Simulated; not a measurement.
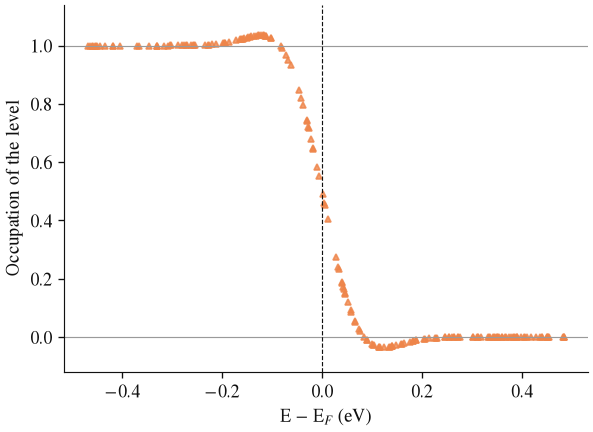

Occupations of the one-electron levels of the k mesh against their energy, from a run on O, space group Cmmm, 4 atoms in the cell, with the program.

**Name the smearing function and its width.**

Methfessel-Paxton smearing with a width of 0.1 eV. The occupations overshoot on both sides, up to 1.035 below the Fermi level and down to −0.035 above it; for the first-order scheme these extremes (±0.035) lie 1.22 widths, here 0.12 eV, from the Fermi level.

Run time: the run behind this (4 atoms in its input) needed 2.8 s of wall time on one thread of Arm Neoverse V2. The host was shared with other jobs. The program was a development build.
